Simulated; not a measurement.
# What a change does: single-point calculation on Al$_{2}$Ru

System: Al$_{2}$Ru (I4/mmm, 3 atoms in the cell).
Method of the first run: DFT LDA, scalar-relativistic, plane waves, PAW, PAW set soft_1, spin-polarised.

The structure derives from a Materials Project entry. Text and figures count atoms from 1; the logs count them from 0 in places.

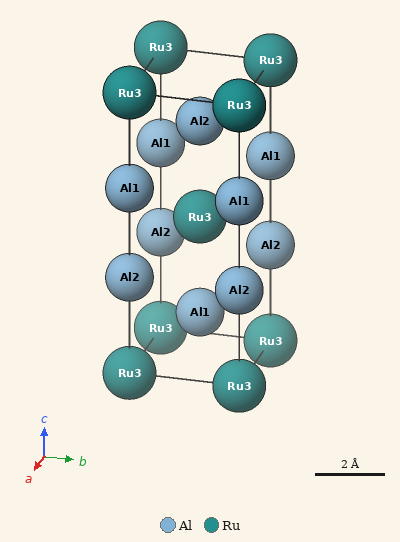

Figure 1. The input geometry (spheres-only view of the cell 2 times as large as that of the calculation, set on its symmetry axes, seen at an oblique angle; atoms are numbered from 1 in the order of the input).

### The input, the first run
```yaml
crystal:
  lattice:
    - [-1.6691049708, 1.6691049708, 4.4977202016]
    - [1.6691049708, -1.6691049708, 4.4977202016]
    - [1.6691049708, 1.6691049708, -4.4977202016]
  atoms:
    - { symbol: Al, position: [0.6590860915, 0.6590860915, 0.0] }
    - { symbol: Al, position: [0.3409139085, 0.3409139085, 0.0] }
    - { symbol: Ru, position: [0.0, 0.0, 0.0], spin: 0.75 }
basis:
  ecutwfc: 420
kpoints:
  mp_grid: { grid: [20, 20, 20] }
hamiltonian:
  xc: lda
  pseudopotentials: { kind: paw, paw: { folder: soft_1 } }
scf:
  occupations: { method: gaussian, width: 0.15 }
  lower_state_search: "off"
output:
  forces: true
  stress: true
  eigenvalues: true
  populations: true
magnetization:
  spin_polarized: true
  initial_magnetization: 0.75
  spin_locking: { lock_magnetization: hard }
```

Command:
```bash
dft run input.yaml --threads 4 --pin off --max-ram 8192MiB --backend cpu --events-out ev --progress --plain --runs-dir out
```

Hardware: 4 threads of Intel Xeon (Sapphire Rapids), 32 GiB of memory available, shared host.

### Output, shortened to warnings, some set-up lines, iterations and results (the first run)
```
Warning: [file] the record states the generating functional pbe (its physics header spells it `PBE`), which answers neither for hamiltonian.xc's functional nor for the lda family's — results may be inconsistent (PPs are generated against a specific XC)
Warning: [file] the record states the generating functional pbe (its physics header spells it `PBE`), which answers neither for hamiltonian.xc's functional nor for the lda family's — results may be inconsistent (PPs are generated against a specific XC)
Warning: output.stress: scf.convergence.dr2_threshold = 1e-7 eV (the SCF's general default) is looser than the 3e-10 eV advised for a printed stress (1e-10 eV for each atom of the cell: 3). What an SCF threshold leaves in a stress goes as its square root, and in the free energy as the threshold itself, and one threshold admits the most on a small cell: of the crystals measured, under no hybrid …
Basis set: ecut = 420 eV, 995 PW (Γ), FFT grids on a1+a3, a2+a3, a3
Symmetry: 16 space group operations
k-points: 641 of 8000
Initial density: superposition of atomic densities (chi_scale 0.1, normalization cell, long waves kept (reshape's long-wave potential 0.00 eV rms))
[...]
SCF iter   1: F=—  HF=-6785.715704 eV  |F-HF|=—  |Δ(HF+E_count)|=         —  Δρ=4.76e-2 (↑4.76e-2 ↓3.87e-2)  dr2=5.07e0  dr2_m=3.80e-2  M=0.750 μB ∫|m|=0.761 μB  β_m=0.30  …
SCF iter   2: F=—  HF=-6784.989583 eV  |F-HF|=—  |Δ(HF+E_count)|=   7.26e-1  Δρ=1.70e-2 (↑1.65e-2 ↓1.70e-2)  dr2=3.83e-1  dr2_m=3.49e-2  M=0.750 μB ∫|m|=0.751 μB  β_m=0.34  …
SCF iter   3: F=—  HF=-6784.925363 eV  |F-HF|=—  |Δ(HF+E_count)|=   6.42e-2  Δρ=1.27e-2 (↑1.00e-2 ↓1.27e-2)  dr2=2.15e-1  dr2_m=1.77e-2  M=0.750 μB ∫|m|=0.751 μB  β_m=0.67  …
SCF iter   4: F=—  HF=-6784.852823 eV  |F-HF|=—  |Δ(HF+E_count)|=   7.25e-2  Δρ=2.16e-3 (↑1.94e-3 ↓2.16e-3)  dr2=1.04e-2  dr2_m=3.46e-4  M=0.750 μB ∫|m|=0.750 μB  β_m=0.77  …
SCF iter   5: F=—  HF=-6784.848836 eV  |F-HF|=—  |Δ(HF+E_count)|=   3.99e-3  Δρ=3.48e-4 (↑2.97e-4 ↓3.48e-4)  dr2=2.00e-4  dr2_m=5.49e-6  M=0.750 μB ∫|m|=0.750 μB  β_m=0.86  …
SCF iter   6: F=—  HF=-6784.848774 eV  |F-HF|=—  |Δ(HF+E_count)|=   6.18e-5  Δρ=7.68e-5 (↑5.15e-5 ↓7.68e-5)  dr2=1.08e-5  dr2_m=2.11e-7  M=0.750 μB ∫|m|=0.750 μB  β_m=0.93  …
SCF iter   7: F=—  HF=-6784.848772 eV  |F-HF|=—  |Δ(HF+E_count)|=   1.84e-6  Δρ=1.47e-5 (↑9.33e-6 ↓1.47e-5)  dr2=2.29e-7  dr2_m=1.55e-8  M=0.750 μB ∫|m|=0.750 μB  β_m=0.97  …
SCF iter   8: F=-6784.848772 eV  HF=-6784.848772 eV  |F-HF|=8.68e-9  |Δ(HF+E_count)|=   8.08e-8  Δρ=2.45e-6 (↑1.91e-6 ↓2.45e-6)  dr2=1.22e-8  dr2_m=1.24e-10  M=0.750 μB …
SCF 1 converged in 8 iterations: F = -6784.848772 eV  dr2 = 1.22e-8
SCF converged after 8 iterations
Stability checked in part: among states of this total moment the steps that led to this state did not find it unstable. No probe was made; neither looks for a lower state of another moment (fixed_total_moment; see scf.lower_state_search)
Magnetization: 0.7500 μB (11.3750 up, 10.6250 down)
Absolute magnetization: 0.7504 μB (∫|ρ↑−ρ↓|, with the PAW one-centre terms)
Spin contamination: 0.0016 ħ² per cell (⟨S²⟩ above its minimum at these occupations)
Per-site moments (μB) at R_I (Å): [(0.05027334816631769, 1.138658812628441), (0.0502733481663176, 1.1386588126284412), (0.4835345303771844, 1.138658812628441)]
Free energy (F): -6784.848772 eV
Harris-Foulkes:  -6784.848772 eV  (|F-HF|=8.68e-9)
Internal energy: -6784.824056 eV  (E = F + TS)
E sigma→0 (E₀):  -6784.836414 eV
Entropy (-TS):   -0.024716 eV (-8.239 meV/atom)
Fermi energy:    10.533644 (↑ 11.056925, ↓ 10.010363) eV
--- Per-component energies (eV) ---
  E_band       = -204.764113
  E_kinetic    = 500.766523
  E_local      = -2338.674621  (includes V_loc(G=0)·N_el)
  E_nonlocal   = 440.825420
  E_hartree    = 880.435630
  E_xc         = -241.178036
  E_vxc        = -270.157453  (∫ρ·V_xc dr)
  E_paw        = -4273.080925  (= ΣΔE_a)
  E_vpaw       = -298.400881  (= ΣTr[D̂ρ^β])
  E_aug_tail   = 0.000578  (compensation charges beyond the density's cutoff)
  E_ewald      = -1754.601742
  E_core_change = 0.683118  (= ΣΔE_core)
  E_smearing   = -0.024716  (= −TS)
  E_closure    = 0.000000  (closes the sum)
  Σ components = -6784.848772   (vs F -6784.848772, Δ=0.00e0)
--- Forces (eV/Å), atoms counted from 1 ---
  atom   1  Al     0.00000000     0.00000000    -0.73680267
  atom   2  Al     0.00000000     0.00000000     0.73680267
  atom   3  Ru     0.00000000     0.00000000     0.00000000
  max |Σ_I F_I| component: 2.22e-16 eV/Å
--- Stress (GPa, compression-positive) ---
      -23.148880       0.000000       0.000000
        0.000000     -23.148880       0.000000
       -0.000000      -0.000000     -27.097417
  P = ⅓ Tr σ = -24.4651 GPa (-244.651 kbar)
--- Löwdin populations: 3 sites ---
  site symbol       q [e]    m [muB]
     0     Al      2.9758     0.1188
     1     Al      2.9758     0.1188
     2     Ru     15.9169     0.5029
  spilling = 0.005978 (of n_electrons = 22.000000)
```

For the second run the input was changed thus:
```diff
-    - { symbol: Ru, position: [0.0, 0.0, 0.0], spin: 0.75 }
+    - { symbol: Ru, position: [0.0, 0.0, 0.0], spin: 0.188 }
-  initial_magnetization: 0.75
+  initial_magnetization: 0.1875
```

Predict how the results change.

The total moment is fixed by the input in the first run and the second run, so the state need not be the lowest. With the same functional and potentials, the second run lies 78.0 meV per atom lower. The net moment of the cell goes from 0.75 to 0.19 μB. The pressure goes from −24.47 to −25.88 GPa. The largest force goes from 0.737 to 0.630 eV/Å. The SCF takes 10 iterations against 8.

### Output, shortened to warnings, some set-up lines, iterations and results (the second run)
```
Warning: [file] the record states the generating functional pbe (its physics header spells it `PBE`), which answers neither for hamiltonian.xc's functional nor for the lda family's — results may be inconsistent (PPs are generated against a specific XC)
Warning: [file] the record states the generating functional pbe (its physics header spells it `PBE`), which answers neither for hamiltonian.xc's functional nor for the lda family's — results may be inconsistent (PPs are generated against a specific XC)
Warning: output.stress: scf.convergence.dr2_threshold = 1e-7 eV (the SCF's general default) is looser than the 3e-10 eV advised for a printed stress (1e-10 eV for each atom of the cell: 3). What an SCF threshold leaves in a stress goes as its square root, and in the free energy as the threshold itself, and one threshold admits the most on a small cell: of the crystals measured, under no hybrid …
Basis set: ecut = 420 eV, 995 PW (Γ), FFT grids on a1+a3, a2+a3, a3
Symmetry: 16 space group operations
k-points: 641 of 8000
Initial density: superposition of atomic densities (chi_scale 0.1, normalization cell, long waves kept (reshape's long-wave potential 0.00 eV rms))
[...]
SCF iter   1: F=—  HF=-6786.065016 eV  |F-HF|=—  |Δ(HF+E_count)|=         —  Δρ=4.61e-2 (↑4.61e-2 ↓4.36e-2)  dr2=5.42e0  dr2_m=3.16e-3  M=0.188 μB ∫|m|=0.190 μB  β_m=0.30  …
SCF iter   2: F=—  HF=-6785.248438 eV  |F-HF|=—  |Δ(HF+E_count)|=   8.17e-1  Δρ=1.72e-2 (↑1.72e-2 ↓1.70e-2)  dr2=4.60e-1  dr2_m=3.53e-3  M=0.188 μB ∫|m|=0.188 μB  β_m=0.35  …
SCF iter   3: F=—  HF=-6785.156291 eV  |F-HF|=—  |Δ(HF+E_count)|=   9.21e-2  Δρ=1.07e-2 (↑9.58e-3 ↓1.07e-2)  dr2=1.92e-1  dr2_m=1.43e-3  M=0.188 μB ∫|m|=0.188 μB  β_m=0.67  …
SCF iter   4: F=—  HF=-6785.085262 eV  |F-HF|=—  |Δ(HF+E_count)|=   7.10e-2  Δρ=1.67e-3 (↑1.39e-3 ↓1.67e-3)  dr2=6.83e-3  dr2_m=1.15e-4  M=0.188 μB ∫|m|=0.188 μB  β_m=0.76  …
SCF iter   5: F=—  HF=-6785.082748 eV  |F-HF|=—  |Δ(HF+E_count)|=   2.51e-3  Δρ=3.61e-4 (↑3.61e-4 ↓3.05e-4)  dr2=1.21e-4  dr2_m=8.99e-6  M=0.187 μB ∫|m|=0.188 μB  β_m=0.85  …
SCF iter   6: F=—  HF=-6785.082726 eV  |F-HF|=—  |Δ(HF+E_count)|=   2.17e-5  Δρ=9.01e-5 (↑9.01e-5 ↓6.74e-5)  dr2=1.10e-5  dr2_m=5.56e-7  M=0.188 μB ∫|m|=0.188 μB  β_m=0.92  …
SCF iter   7: F=—  HF=-6785.082725 eV  |F-HF|=—  |Δ(HF+E_count)|=   1.30e-6  Δρ=1.94e-5 (↑1.21e-5 ↓1.94e-5)  dr2=3.30e-7  dr2_m=2.00e-8  M=0.187 μB ∫|m|=0.188 μB  β_m=0.96  …
SCF iter   8: F=-6785.082725 eV  HF=-6785.082725 eV  |F-HF|=1.67e-9  |Δ(HF+E_count)|=   5.58e-8  Δρ=2.53e-6 (↑2.16e-6 ↓2.53e-6)  dr2=5.11e-9  dr2_m=6.59e-10  M=0.188 μB …
SCF iter   9: F=-6785.082725 eV  HF=-6785.082725 eV  |F-HF|=7.06e-10  |Δ(HF+E_count)|=  8.74e-10  Δρ=8.95e-7 (↑8.95e-7 ↓6.96e-7)  dr2=1.02e-9  dr2_m=6.07e-11  M=0.188 μB …
SCF iter  10: F=-6785.082725 eV  HF=-6785.082725 eV  |F-HF|=1.13e-10  |Δ(HF+E_count)|=  7.91e-11  Δρ=2.24e-7 (↑1.82e-7 ↓2.24e-7)  dr2=1.27e-10  dr2_m=2.83e-13  M=0.187 μB …
SCF 1 converged in 10 iterations: F = -6785.082725 eV  dr2 = 1.27e-10
SCF converged after 10 iterations
Stability checked in part: among states of this total moment the steps that led to this state did not find it unstable. No probe was made; neither looks for a lower state of another moment (fixed_total_moment; see scf.lower_state_search)
Magnetization: 0.1875 μB (11.0937 up, 10.9062 down)
Absolute magnetization: 0.1876 μB (∫|ρ↑−ρ↓|, with the PAW one-centre terms)
Spin contamination: 0.0001 ħ² per cell (⟨S²⟩ above its minimum at these occupations)
Per-site moments (μB) at R_I (Å): [(0.016675555359871894, 1.138658812628441), (0.0166755553598719, 1.1386588126284412), (0.10355268788905604, 1.138658812628441)]
Free energy (F): -6785.082725 eV
Harris-Foulkes:  -6785.082725 eV  (|F-HF|=1.13e-10)
Internal energy: -6785.069000 eV  (E = F + TS)
E sigma→0 (E₀):  -6785.075862 eV
Entropy (-TS):   -0.013725 eV (-4.575 meV/atom)
Fermi energy:    10.532166 (↑ 10.793706, ↓ 10.270625) eV
--- Per-component energies (eV) ---
  E_band       = -206.794715
  E_kinetic    = 500.103089
  E_local      = -2335.940304  (includes V_loc(G=0)·N_el)
  E_nonlocal   = 440.112855
  E_hartree    = 878.506663
  E_xc         = -241.150663
  E_vxc        = -270.117649  (∫ρ·V_xc dr)
  E_paw        = -4272.782592  (= ΣΔE_a)
  E_vpaw       = -297.965961  (= ΣTr[D̂ρ^β])
  E_aug_tail   = 0.000577  (compensation charges beyond the density's cutoff)
  E_ewald      = -1754.601742
  E_core_change = 0.683118  (= ΣΔE_core)
  E_smearing   = -0.013725  (= −TS)
  E_closure    = 0.000000  (closes the sum)
  Σ components = -6785.082725   (vs F -6785.082725, Δ=0.00e0)
--- Forces (eV/Å), atoms counted from 1 ---
  atom   1  Al     0.00000000     0.00000000    -0.63020829
  atom   2  Al     0.00000000     0.00000000     0.63020829
  atom   3  Ru     0.00000000     0.00000000     0.00000000
  max |Σ_I F_I| component: 2.22e-16 eV/Å
--- Stress (GPa, compression-positive) ---
      -25.148271      -0.000000       0.000000
       -0.000000     -25.148271       0.000000
       -0.000000       0.000000     -27.335704
  P = ⅓ Tr σ = -25.8774 GPa (-258.774 kbar)
--- Löwdin populations: 3 sites ---
  site symbol       q [e]    m [muB]
     0     Al      2.9836     0.0395
     1     Al      2.9836     0.0395
     2     Ru     15.9002     0.1049
  spilling = 0.006025 (of n_electrons = 22.000000)
```

### The two runs side by side

| quantity | the first run | the second run |
| --- | --- | --- |
| outcome | converged | converged |
| free energy per atom (eV) | −2261.6163 | −2261.6942 |
| energy per atom, smearing taken to zero (eV) | −2261.6121 | −2261.6920 |
| gap on the mesh (eV) | 0.00 | 0.00 |
| net moment of the cell (μB) | 0.75 | 0.19 |
| absolute moment of the cell (μB) | 0.75 | 0.19 |
| pressure (GPa) | −24.47 | −25.88 |
| largest force (eV/Å) | 0.737 | 0.630 |
| SCF iterations | 8 | 10 |
| irreducible k-points | 641 | 641 |
| plane waves at Γ | 995 | 995 |
| wall time (shared host) | 13 s | 14 s |

For both runs: Warnings: the PAW datasets were made with another functional; the SCF threshold is looser than advised for the printed stress. For the first run: The cell is under a tension of 24 GPa at this level, so it is not at its equilibrium volume. For the second run: The cell is under a tension of 26 GPa at this level, so it is not at its equilibrium volume.
